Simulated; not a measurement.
## SiC (F-43m): V_C, q = 0

One charge state (0) of a vacancy in SiC (F-43m), run in a cell of 54 host atoms with 1 C taken out.

Calculated with an electronic-structure code; plane-wave PAW DFT, r2SCAN and PBEsol; relaxation and single points of a defect supercell.

## Step 1: The starting structure

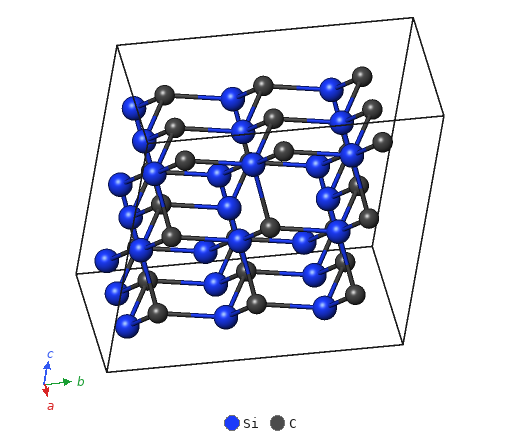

The starting structure, seen slightly off an axis (silicon blue, carbon dark grey).

The cell holds 53 atoms: 27 Si and 26 C. Its edges and angles: a = 9.242 Å, b = 9.242 Å, c = 9.242 Å, α = 60.0°, β = 60.0°, γ = 60.0°. It derives from SiC (space group F-43m). Nearest the centre at fractional (0.417, 0.417, 0.417): Si28 at 1.89 Å, Si32 at 1.89 Å, Si44 at 1.89 Å, Si27 at 1.89 Å, C33 at 3.08 Å, C45 at 3.08 Å, C29 at 3.08 Å, C16 at 3.08 Å.

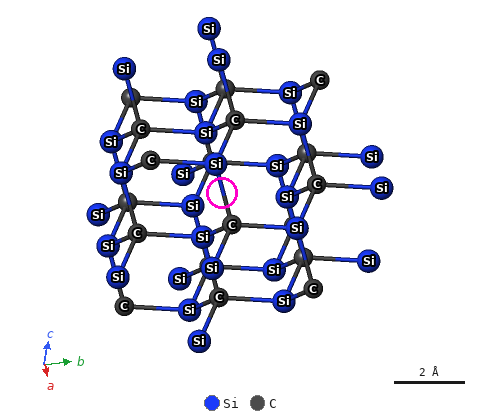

The atoms within 5 Å of the centre. A ring marks the centre wherever it is empty.

The host's dielectric constants go in as inputs: 7.01 for the electrons alone, 10.34 with the ions, computed on the host (DFPT, PBEsol, on the LDA cell), and a cell off the functional's own equilibrium shifts the ionic part.

The cell's shortest repeat is 9.2 Å.

The total moment is held at 2 μB.

## Step 2: Geometry, r2SCAN

Random displacements of about 0.05 Å break the site symmetry at the start, so that the relaxation can reach a distorted minimum if there is one. Forces are taken on a 2×2×2 shifted mesh. The moment is locked at 2 μB to get this spin state; other moments, where tried, are runs of their own.

Input file q0_M2.relax/input.yaml:

```yaml
crystal:
  lattice:
    - [0.0, 6.53484224, 6.53484224]
    - [6.53484224, 0.0, 6.53484224]
    - [6.53484224, 6.53484224, 0.0]
  atoms:
    - { symbol: Si, position: [0.0, 0.0, 0.0] }
    - { symbol: C, position: [0.08333333, 0.08333333, 0.08333333] }
    - { symbol: Si, position: [0.0, 0.0, 0.33333333] }
    - { symbol: C, position: [0.08333333, 0.08333333, 0.41666667] }
    - { symbol: Si, position: [0.0, 0.0, 0.66666667] }
    - { symbol: C, position: [0.08333333, 0.08333333, 0.75] }
    - { symbol: Si, position: [0.0, 0.33333333, 0.0] }
    - { symbol: C, position: [0.08333333, 0.41666667, 0.08333333] }
    - { symbol: Si, position: [0.0, 0.33333333, 0.33333333] }
    - { symbol: C, position: [0.08333333, 0.41666667, 0.41666667] }
    - { symbol: Si, position: [0.0, 0.33333333, 0.66666667] }
    - { symbol: C, position: [0.08333333, 0.41666667, 0.75] }
    - { symbol: Si, position: [0.0, 0.66666667, 0.0] }
    - { symbol: C, position: [0.08333333, 0.75, 0.08333333] }
    - { symbol: Si, position: [0.0, 0.66666667, 0.33333333] }
    - { symbol: C, position: [0.08333333, 0.75, 0.41666667] }
    - { symbol: Si, position: [0.0, 0.66666667, 0.66666667] }
    - { symbol: C, position: [0.08333333, 0.75, 0.75] }
    - { symbol: Si, position: [0.33333333, 0.0, 0.0] }
    - { symbol: C, position: [0.41666667, 0.08333333, 0.08333333] }
    - { symbol: Si, position: [0.33333333, 0.0, 0.33333333] }
    - { symbol: C, position: [0.41666667, 0.08333333, 0.41666667] }
    - { symbol: Si, position: [0.33333333, 0.0, 0.66666667] }
    - { symbol: C, position: [0.41666667, 0.08333333, 0.75] }
    - { symbol: Si, position: [0.33333333, 0.33333333, 0.0] }
    - { symbol: C, position: [0.41666667, 0.41666667, 0.08333333] }
    - { symbol: Si, position: [0.33333333, 0.33333333, 0.33333333] }
    - { symbol: Si, position: [0.33333333, 0.33333333, 0.66666667] }
    - { symbol: C, position: [0.41666667, 0.41666667, 0.75] }
    - { symbol: Si, position: [0.33333333, 0.66666667, 0.0] }
    - { symbol: C, position: [0.41666667, 0.75, 0.08333333] }
    - { symbol: Si, position: [0.33333333, 0.66666667, 0.33333333] }
    - { symbol: C, position: [0.41666667, 0.75, 0.41666667] }
    - { symbol: Si, position: [0.33333333, 0.66666667, 0.66666667] }
    - { symbol: C, position: [0.41666667, 0.75, 0.75] }
    - { symbol: Si, position: [0.66666667, 0.0, 0.0] }
    - { symbol: C, position: [0.75, 0.08333333, 0.08333333] }
    - { symbol: Si, position: [0.66666667, 0.0, 0.33333333] }
    - { symbol: C, position: [0.75, 0.08333333, 0.41666667] }
    - { symbol: Si, position: [0.66666667, 0.0, 0.66666667] }
    - { symbol: C, position: [0.75, 0.08333333, 0.75] }
    - { symbol: Si, position: [0.66666667, 0.33333333, 0.0] }
    - { symbol: C, position: [0.75, 0.41666667, 0.08333333] }
    - { symbol: Si, position: [0.66666667, 0.33333333, 0.33333333] }
    - { symbol: C, position: [0.75, 0.41666667, 0.41666667] }
    - { symbol: Si, position: [0.66666667, 0.33333333, 0.66666667] }
    - { symbol: C, position: [0.75, 0.41666667, 0.75] }
    - { symbol: Si, position: [0.66666667, 0.66666667, 0.0] }
    - { symbol: C, position: [0.75, 0.75, 0.08333333] }
    - { symbol: Si, position: [0.66666667, 0.66666667, 0.33333333] }
    - { symbol: C, position: [0.75, 0.75, 0.41666667] }
    - { symbol: Si, position: [0.66666667, 0.66666667, 0.66666667] }
    - { symbol: C, position: [0.75, 0.75, 0.75] }
  host:
    repeats: [3, 3, 3]
    atoms:
      - { symbol: Si, position: [0.0, 0.0, 0.0] }
      - { symbol: C, position: [0.25, 0.25, 0.25] }
basis:
  ecutwfc: 500
  xc_grid: 2
hamiltonian:
  xc: r2scan
kpoints:
  mp_grid: { grid: [2, 2, 2], shift: [0.5, 0.5, 0.5] }
magnetization:
  spin_polarized: true
  initial_magnetization: 2
  spin_locking: { lock_magnetization: hard }
scf:
  occupations: { method: fixed }
  max_iter: 100
output:
  forces: true
  charged_corrections:
    epsilon: 7.01
    static_epsilon: 10.34
    defect_position: [0.416667, 0.416667, 0.416667]
relax:
  f_tol: 0.02
  max_steps: 80
  random_displacement: { amplitude: 0.05, seed: 214 }
checkpoint:
  write: "../q0_M2.relax.run"
  compress: false
  write_wavefunctions: true
  write_every: 100000
```

Started as:

```bash
> dft run input.yaml --threads 4 --pin off --max-ram 7536MiB --backend cpu --events-out ev --progress --plain --runs-dir out
```

Numbers of over 12 decimals in the logs are rounded to 6 here.

The program printed:

```text
[... repeated set-up lines and file paths are left out, and long positions are rounded to six places ...]
Warning: This run holds its total moment fixed (magnetization.spin_locking.lock_magnetization: hard) and mixes its density by anderson or broyden (scf.mixing.algorithm, typed or taken by auto). [...]
Engine: dft, aarch64-unknown-linux-gnu
Pseudopotentials: kind: paw
Pseudopotential: Si, paw, valence charge 4, recommended cutoff 500 eV (meta_gga), Si.paw
Pseudopotential: C, paw, valence charge 4, recommended cutoff 500 eV (meta_gga), C.paw
Functional definition: r2SCAN
  parameter k0 = 0.174
  parameter k1 = 0.065
  parameter a1 = 4.9479
  exchange = r2scan_x(k0 = k0, k1 = k1, a1 = a1)
  correlation = r2scan_c
Crystal: 53 atoms, lattice volume = 558.130 Å³
Basis set: ecut = 500 eV, 14163 PW (Γ), exchange–correlation on 144×144×144 points (8 copies of the dense FFT grid, shifted against one another)
Bands: 160, of which v1, the nominal top of the filled ones, is band 106 counted from 1 (105 counted from 0)
Symmetry: 1 space group operations
k-points: 4 of 8 (time reversal used)
Non-local potential: Si, projectors of the file, l = 0: 2, l = 1: 2, l = 2: 2
Non-local potential: C, projectors of the file, l = 0: 2, l = 1: 2, l = 2: 1
PAW form: soft (Blöchl's): semilocal exchange-correlation on the pseudo side does not see the compensation charge
PAW frozen core: Si, regenerated for the run's functional (the file was generated under x = pbe(κ = 0.804, μ = 0.219515), c = pbe(β = 0.066725))
PAW frozen core: C, regenerated for the run's functional (the file was generated under x = pbe(κ = 0.804, μ = 0.219515), c = pbe(β = 0.066725))
PAW one-centre angular grid: Si, 302 points (default); XC on 160 Gauss nodes
PAW one-centre angular grid: C, 302 points (default); XC on 239 of its mesh's 2573 points in the sphere
Initial density: superposition of atomic densities (chi_scale 0.1, normalization cell)
Starting moments: Σ|m| = 2 μB on 53 of 53 sites
Initial wavefunctions: pseudopotential atomic-orbital guess
Functional: x = r2scan, c = r2scan; τ floored in thin density (d = 2e-4 eV/Å³)
SCF iter   1: F=—  HF=-23842.721964 eV  |F-HF|=—  |Δ(HF+E_count)|=         —  Δρ=7.29e-2 (↑7.06e-2 ↓7.29e-2)  dr2=1.47e2  dr2_τ=3.87e0  dr2_m=3.63e-2  M=2.000 μB ∫|m|=2.000 μB  β_m=1.20  ethr=3.10e-3  ⟨swp⟩=4.0  Hψ=4456  notcnv=0  defer=406
preconditioner: auto → Resta (q_TF=auto, 2.322 Å⁻¹)  ε∞=3.9  [insulator: Δε(μ)=0.024 eV  Ē_g=13.486 eV  n_scr=112 (ndim 8)  ℏωp=22.9 eV  f_vac=0.000  ε∞_Penn≈3.9]
spin=Collinear: Resta preconditioning applied to the charge; magnetization (m = ρ↑ − ρ↓) channel mixes plain (no charge-response kernel on spin).
SCF iter   2: F=—  HF=-23815.797157 eV  |F-HF|=—  |Δ(HF+E_count)|=    2.69e1  Δρ=4.13e-2 (↑4.13e-2 ↓4.13e-2)  dr2=4.70e1  dr2_τ=3.22e-1  dr2_m=7.13e-3  M=2.000 μB ∫|m|=2.039 μB  β_m=1.20  ethr=3.10e-3  ⟨swp⟩=3.0  Hψ=2250  notcnv=0  defer=413  κ⁻¹=1.0e0(r=1)
SCF iter   3: F=—  HF=-23806.934604 eV  |F-HF|=—  |Δ(HF+E_count)|=    8.86e0  Δρ=1.58e-2 (↑1.58e-2 ↓1.56e-2)  dr2=4.21e0  dr2_τ=1.60e-2  dr2_m=1.83e-3  M=2.000 μB ∫|m|=2.118 μB  β_m=1.20  ethr=3.10e-3  ⟨swp⟩=3.0  Hψ=2173  notcnv=0  defer=413  κ⁻¹=7.1e-2(r=2)
SCF iter   4: F=—  HF=-23807.263040 eV  |F-HF|=—  |Δ(HF+E_count)|=   3.28e-1  Δρ=1.05e-2 (↑1.04e-2 ↓1.05e-2)  dr2=1.53e0  dr2_τ=7.69e-3  dr2_m=1.82e-4  M=2.000 μB ∫|m|=2.120 μB  β_m=1.20  ethr=1.98e-3  ⟨swp⟩=3.0  Hψ=1878  notcnv=0  defer=414  κ⁻¹=4.0e-3(r=3)
SCF iter   5: F=—  HF=-23807.519311 eV  |F-HF|=—  |Δ(HF+E_count)|=   2.56e-1  Δρ=1.59e-3 (↑1.59e-3 ↓1.48e-3)  dr2=6.22e-2  dr2_τ=3.92e-4  dr2_m=1.07e-3  M=2.000 μB ∫|m|=2.089 μB  β_m=1.20  ethr=7.24e-4  ⟨swp⟩=3.4  Hψ=1579  notcnv=0  defer=415  κ⁻¹=9.4e-5(r=4)
SCF iter   6: F=—  HF=-23807.522229 eV  |F-HF|=—  |Δ(HF+E_count)|=   2.92e-3  Δρ=7.67e-4 (↑7.40e-4 ↓7.67e-4)  dr2=1.19e-2  dr2_τ=1.85e-4  dr2_m=2.68e-4  M=2.000 μB ∫|m|=2.088 μB  β_m=1.20  ethr=2.93e-5  ⟨swp⟩=3.1  Hψ=1887  notcnv=0  defer=416  κ⁻¹=4.3e-5(r=5)
SCF iter   7: F=—  HF=-23807.526220 eV  |F-HF|=—  |Δ(HF+E_count)|=   3.99e-3  Δρ=3.93e-4 (↑3.93e-4 ↓3.73e-4)  dr2=2.20e-3  dr2_τ=1.46e-5  dr2_m=9.54e-5  M=2.000 μB ∫|m|=2.090 μB  β_m=1.20  ethr=5.59e-6  ⟨swp⟩=2.9  Hψ=1554  notcnv=0  defer=416  κ⁻¹=1.8e-5(r=6)
SCF iter   8: F=—  HF=-23807.526908 eV  |F-HF|=—  |Δ(HF+E_count)|=   6.88e-4  Δρ=2.51e-4 (↑2.51e-4 ↓2.50e-4)  dr2=9.01e-4  dr2_τ=5.08e-6  dr2_m=4.61e-6  M=2.000 μB ∫|m|=2.091 μB  β_m=1.20  ethr=1.04e-6  ⟨swp⟩=2.8  Hψ=1884  notcnv=0  defer=416  κ⁻¹=3.6e-6(r=7)
SCF iter   9: F=—  HF=-23807.527136 eV  |F-HF|=—  |Δ(HF+E_count)|=   2.28e-4  Δρ=9.78e-5 (↑9.29e-5 ↓9.78e-5)  dr2=1.28e-4  dr2_τ=1.15e-6  dr2_m=2.72e-6  M=2.000 μB ∫|m|=2.091 μB  β_m=1.20  ethr=4.25e-7  ⟨swp⟩=2.0  Hψ=1607  notcnv=0  defer=416  κ⁻¹=9.3e-7(r=8)
SCF iter  10: F=—  HF=-23807.527200 eV  |F-HF|=—  |Δ(HF+E_count)|=   6.35e-5  Δρ=4.20e-5 (↑4.20e-5 ↓3.86e-5)  dr2=3.56e-5  dr2_τ=1.16e-7  dr2_m=1.27e-6  M=2.000 μB ∫|m|=2.090 μB  β_m=1.20  ethr=6.02e-8  ⟨swp⟩=2.0  Hψ=1625  notcnv=0  defer=416  κ⁻¹=4.7e-7(r=8)
SCF iter  11: F=—  HF=-23807.527212 eV  |F-HF|=—  |Δ(HF+E_count)|=   1.28e-5  Δρ=2.55e-5 (↑2.55e-5 ↓2.05e-5)  dr2=1.26e-5  dr2_τ=3.51e-8  dr2_m=3.99e-7  M=2.000 μB ∫|m|=2.090 μB  β_m=1.20  ethr=4.72e-9  ⟨swp⟩=4.2  Hψ=3649  notcnv=0  κ⁻¹=1.8e-6(r=8)
SCF iter  12: F=—  HF=-23807.527216 eV  |F-HF|=—  |Δ(HF+E_count)|=   3.58e-6  Δρ=1.49e-5 (↑1.49e-5 ↓1.32e-5)  dr2=4.94e-6  dr2_τ=1.06e-8  dr2_m=4.92e-8  M=2.000 μB ∫|m|=2.090 μB  β_m=1.20  ethr=4.72e-9  ⟨swp⟩=4.0  Hψ=3626  notcnv=0  κ⁻¹=9.9e-7(r=8)
SCF iter  13: F=-23807.527216 eV  HF=-23807.527216 eV  |F-HF|=4.08e-8  |Δ(HF+E_count)|=   3.34e-7  Δρ=5.30e-6 (↑4.58e-6 ↓5.30e-6)  dr2=4.00e-7  dr2_τ=2.43e-9  dr2_m=3.25e-8  M=2.000 μB ∫|m|=2.091 μB  ethr=2.33e-9  ⟨swp⟩=4.0  Hψ=2946  notcnv=0
SCF 1 converged in 13 iterations: F = -23807.527216 eV  dr2 = 4.00e-7
  greatest PAW one-centre occupation: 0.670 electrons in one spin orbital (limit 2), on the C atom at site 44 (counted from 0), in its partial waves of l = 0
relax step   1: F+E_penalty+E_count = -23807.52721643 eV  Δ(F+E_penalty+E_count) = +0.000e0 eV  max|allowed force component| = 1.824e0 eV/Å  Δτ_max = 0.0000 Å  (13 SCF iters, dr2 threshold 1.00e-5 eV, accepted)
[... the SCF cycles and remarks between the steps are left out from here to the last step ...]
relax step   2: F+E_penalty+E_count = -23808.75143267 eV  Δ(F+E_penalty+E_count) = -1.224e0 eV  max|allowed force component| = 1.001e0 eV/Å  Δτ_max = 0.0501 Å  (8 SCF iters, dr2 threshold 1.00e-4 eV, accepted)
relax step   3: F+E_penalty+E_count = -23809.20175544 eV  Δ(F+E_penalty+E_count) = -4.503e-1 eV  max|allowed force component| = 1.532e-1 eV/Å  Δτ_max = 0.0398 Å  (7 SCF iters, dr2 threshold 6.27e-5 eV, accepted)
relax step   4: F+E_penalty+E_count = -23809.20728626 eV  Δ(F+E_penalty+E_count) = -5.531e-3 eV  max|allowed force component| = 6.712e-2 eV/Å  Δτ_max = 0.0146 Å  (9 SCF iters, dr2 threshold 1.47e-6 eV, accepted)
relax step   5: F+E_penalty+E_count = -23809.20926157 eV  Δ(F+E_penalty+E_count) = -1.975e-3 eV  max|allowed force component| = 4.185e-2 eV/Å  Δτ_max = 0.0123 Å  (10 SCF iters, accepted)
relax step   6: F+E_penalty+E_count = -23809.21001164 eV  Δ(F+E_penalty+E_count) = -7.501e-4 eV  max|allowed force component| = 2.773e-2 eV/Å  Δτ_max = 0.0102 Å  (10 SCF iters, accepted)
SCF iter   1: F=—  HF=-23809.210394 eV  |F-HF|=—  |Δ(HF+E_count)|=         —  Δρ=1.31e-4 (↑1.31e-4 ↓1.06e-4)  dr2=2.69e-4  dr2_τ=4.81e-5  dr2_m=1.19e-5  M=2.000 μB ∫|m|=2.100 μB  β_m=1.20  ethr=1.36e-6  ⟨swp⟩=5.0  Hψ=2586  notcnv=0  defer=416
SCF iter   2: F=—  HF=-23809.210467 eV  |F-HF|=—  |Δ(HF+E_count)|=   7.26e-5  Δρ=9.53e-5 (↑9.53e-5 ↓7.79e-5)  dr2=1.56e-4  dr2_τ=2.31e-7  dr2_m=2.16e-6  M=2.000 μB ∫|m|=2.100 μB  β_m=1.20  ethr=1.27e-7  ⟨swp⟩=2.0  Hψ=1968  notcnv=0  defer=412  κ⁻¹=1.0e0(r=1)
SCF iter   3: F=—  HF=-23809.210475 eV  |F-HF|=—  |Δ(HF+E_count)|=   7.93e-6  Δρ=5.00e-5 (↑5.00e-5 ↓4.87e-5)  dr2=5.02e-5  dr2_τ=9.22e-8  dr2_m=8.84e-8  M=2.000 μB ∫|m|=2.100 μB  β_m=1.20  ethr=7.34e-8  ⟨swp⟩=2.0  Hψ=1611  notcnv=0  defer=374  κ⁻¹=2.6e-1(r=2)
SCF iter   4: F=—  HF=-23809.210217 eV  |F-HF|=—  |Δ(HF+E_count)|=   2.58e-4  Δρ=2.65e-5 (↑1.64e-5 ↓2.65e-5)  dr2=9.26e-6  dr2_τ=1.73e-8  dr2_m=3.05e-7  M=2.000 μB ∫|m|=2.100 μB  β_m=1.20  ethr=2.37e-8  ⟨swp⟩=2.0  Hψ=1546  notcnv=0  defer=374  κ⁻¹=2.6e-2(r=3)
SCF iter   5: F=—  HF=-23809.210225 eV  |F-HF|=—  |Δ(HF+E_count)|=   7.93e-6  Δρ=6.99e-6 (↑6.27e-6 ↓6.99e-6)  dr2=9.92e-7  dr2_τ=3.10e-9  dr2_m=3.24e-8  M=2.000 μB ∫|m|=2.100 μB  β_m=1.20  ethr=4.37e-9  ⟨swp⟩=3.0  Hψ=1861  notcnv=0  defer=374  κ⁻¹=2.3e-3(r=4)
SCF iter   6: F=—  HF=-23809.210225 eV  |F-HF|=—  |Δ(HF+E_count)|=   4.85e-7  Δρ=3.69e-6 (↑3.69e-6 ↓3.56e-6)  dr2=2.88e-7  dr2_τ=7.02e-10  dr2_m=6.43e-9  M=2.000 μB ∫|m|=2.100 μB  β_m=1.20  ethr=4.68e-10  ⟨swp⟩=2.5  Hψ=1658  notcnv=0  defer=374  κ⁻¹=1.3e-3(r=5)
SCF iter   7: F=—  HF=-23809.210225 eV  |F-HF|=—  |Δ(HF+E_count)|=   8.37e-8  Δρ=1.94e-6 (↑1.94e-6 ↓1.85e-6)  dr2=6.34e-8  dr2_τ=1.94e-10  dr2_m=2.04e-9  M=2.000 μB ∫|m|=2.100 μB  β_m=1.20  ethr=4.72e-11  ⟨swp⟩=4.0  Hψ=3647  notcnv=0  κ⁻¹=2.0e-4(r=6)
SCF iter   8: F=-23809.210225 eV  HF=-23809.210225 eV  |F-HF|=4.11e-9  |Δ(HF+E_count)|=   3.62e-8  Δρ=9.46e-7 (↑8.18e-7 ↓9.46e-7)  dr2=1.50e-8  dr2_τ=4.63e-11  dr2_m=2.42e-10  M=2.000 μB ∫|m|=2.100 μB  ethr=2.99e-11  ⟨swp⟩=4.0  Hψ=3364  notcnv=0
SCF 7 converged in 8 iterations: F = -23809.210225 eV  dr2 = 1.50e-8
relax step   7: F+E_penalty+E_count = -23809.21022547 eV  Δ(F+E_penalty+E_count) = -2.138e-4 eV  max|allowed force component| = 1.255e-2 eV/Å  Δτ_max = 0.0050 Å  (8 SCF iters, accepted)
NSCF: frozen V_eff on 4 k-points
the band table was solved once a step of the walk had ended and its energy, with any forces and stress, was formed, with the checks that follow a solve (7434 applications of the Hamiltonian). They found nothing against the state; [...]
iter 1 solved again at ethr=7.06e-12 eV; its pass at ethr=3.10e-3 eV (dr2=1.50e-8 eV) is discarded
SCF iter   1: F=—  HF=-23809.210225 eV  |F-HF|=—  |Δ(HF+E_count)|=         —  Δρ=9.46e-7 (↑8.19e-7 ↓9.46e-7)  dr2=1.50e-8  dr2_τ=4.64e-11  dr2_m=2.43e-10  M=2.000 μB ∫|m|=2.100 μB  β_m=1.20  ethr=7.06e-12  ⟨swp⟩=1.0  Hψ=3552  notcnv=0
SCF iter   2: F=-23809.210225 eV  HF=-23809.210225 eV  |F-HF|=3.28e-9  |Δ(HF+E_count)|=   4.73e-9  Δρ=6.69e-7 (↑6.05e-7 ↓6.69e-7)  dr2=7.22e-9  dr2_τ=2.17e-11  dr2_m=5.85e-11  M=2.000 μB ∫|m|=2.100 μB  ethr=7.06e-12  ⟨swp⟩=3.0  Hψ=2352  notcnv=0
SCF 8 converged in 2 iterations: F = -23809.210225 eV  dr2 = 7.22e-9
NSCF: frozen V_eff on 4 k-points
the band table was solved once a step of the walk had ended and its energy, with any forces and stress, was formed, with the checks that follow a solve (4663 applications of the Hamiltonian). They found nothing against the state; [...]
SCF converged after 2 iterations
Stability not checked: this state was not tested for a lower state beside it, because the mixer in use, unlike msr1, does not test its closes by its own steps (another_mixer; see scf.mixing.algorithm and scf.lower_state_search)
Magnetization: 2.0000 μB (107.0000 up, 105.0000 down)
Absolute magnetization: 2.1030 μB (∫|ρ↑−ρ↓|, with the PAW one-centre terms)
Spin contamination: 0.0157 ħ² per cell (⟨S²⟩ above its minimum at these occupations)
Per-site moments (μB) at R_I (Å): [(0.000673783, 0.778263), (0.000892619, 0.776147), (0.00865921, 0.776091), [... 50 left out ...]
Free energy (F): -23809.210225 eV
Harris-Foulkes:  -23809.210225 eV  (|F-HF|=3.28e-9)
Internal energy: -23809.210225 eV  (E = F + TS)
E sigma→0 (E₀):  -23809.210225 eV
Fermi energy:    11.355310 (↑ 11.410968, ↓ 8.997074) eV
--- Per-component energies (eV) ---
  E_band       = 654.491722
  E_kinetic    = 3570.512419
  E_local      = -2836.820943  (includes V_loc(G=0)·N_el)
  E_nonlocal   = 1333.922012
  E_hartree    = 904.674339
  E_xc         = -2683.606667
  E_vxc        = -3130.572370  (∫ρ·V_xc dr)
  E_paw        = -16645.951001  (= ΣΔE_a)
  E_vpaw       = -238.874335  (= ΣTr[D̂ρ^β])
  E_aug_tail   = 0.000216  (compensation charges beyond the density's cutoff)
  E_vtau       = 146.976184  (kinetic-family band-sum trace: ∫τ·v_τ [+ j·A + Jᵃ·Aᵃ] dr)
  E_ewald      = -7449.232794
  E_core_change = -2.707808  (= ΣΔE_core)
  E_smearing   = -0.000000  (= −TS)
  E_closure    = -0.000000  (closes the sum)
  Σ components = -23809.210225   (vs F -23809.210225, Δ=0.00e0)
--- Forces (eV/Å), atoms counted from 1 ---
  atom   1  Si     0.00010863    -0.00072642    -0.00175391
  atom   2  C     -0.00170363     0.00133288    -0.00079132
  [... 9 atoms left out ...]
  atom  12  C      0.00261136    -0.00411269    -0.00364936
  [... 13 atoms left out ...]
  atom  26  C     -0.00508612     0.00039262    -0.00029038
  atom  27  Si     0.00468981    -0.01066269     0.00315380
  atom  28  Si    -0.00180831     0.00672902     0.00963466
  atom  29  C      0.00551823     0.00331759    -0.00154863
  [... 1 atom left out ...]
  atom  31  C      0.00139589     0.00404158     0.00039763
  atom  32  Si     0.00032116    -0.01255324    -0.00087637
  atom  33  C     -0.00368482     0.00497020    -0.00241355
  [... 10 atoms left out ...]
  atom  44  Si     0.00511807     0.01254887    -0.00158369
  atom  45  C     -0.00415487    -0.00297199     0.00209744
  [... 8 atoms left out ...]
  max |Σ_I F_I| component: 1.65e-3 eV/Å
--- Band table (eV; the first three rows and the last of 8) ---
  k-point 0 ↑: bands = ["-6.7909", "-5.7064", "-5.0531", "-5.0518", [... 152 left out ...] "17.6842", "17.7584", "17.7859", "18.1937"]
  k-point 1 ↑: bands = ["-6.4265", "-6.0622", "-5.6919", "-5.3867", [... 152 left out ...] "17.7304", "17.7826", "17.8492", "17.9073"]
  [... further k-points left out ...]
--- Relaxed structure (7 steps of the walk, 7 accepted, 0 SCFs on fresh bases) ---
  F+E_penalty+E_count = -23809.21022547 eV   max|allowed force component| = 1.255e-2 eV/Å
  atoms:
    - { symbol: Si, position: [0.000153, -0.000424, -8.100968294827044e-5] }
    - { symbol: C, position: [0.083950, 0.082764, 0.083040] }
    [... 9 atoms left out ...]
    - { symbol: C, position: [0.082000, 0.418425, 0.748875] }
    [... 13 atoms left out ...]
    - { symbol: C, position: [0.417239, 0.416444, 0.081795] }
    - { symbol: Si, position: [0.333239, 0.331512, 0.332826] }
    - { symbol: Si, position: [0.331868, 0.341671, 0.661618] }
    - { symbol: C, position: [0.417322, 0.417960, 0.749565] }
    [... 1 atom left out ...]
    - { symbol: C, position: [0.417008, 0.745644, 0.087646] }
    - { symbol: Si, position: [0.332692, 0.661300, 0.342106] }
    - { symbol: C, position: [0.417454, 0.749591, 0.418364] }
    [... 10 atoms left out ...]
    - { symbol: Si, position: [0.669106, 0.332560, 0.332058] }
    - { symbol: C, position: [0.750691, 0.416586, 0.416854] }
    [... 8 atoms left out ...]
```

The job ended after 7.4 min (4 threads of Arm Neoverse V1, shared host; peak memory 3.2 GiB).

(Part 1 of 2 ends here.)

[Logs are printed without paths, hosts, clocks, repeated set-up lines and the standing remarks that a program may print on its own settings, such as how far it seeks lower states.]

[Hosts, paths, dates, database ids (printed as entryN), source tags and the programs' standing remarks are cut or masked in the printed files.]

[A defect's name tells the site on which it was built; relaxed atoms can leave that site.]

[For some hosts the program warned that the k-mesh of the response run may be too coarse for force constants and the static dielectric constant; such warnings are not shown here.]
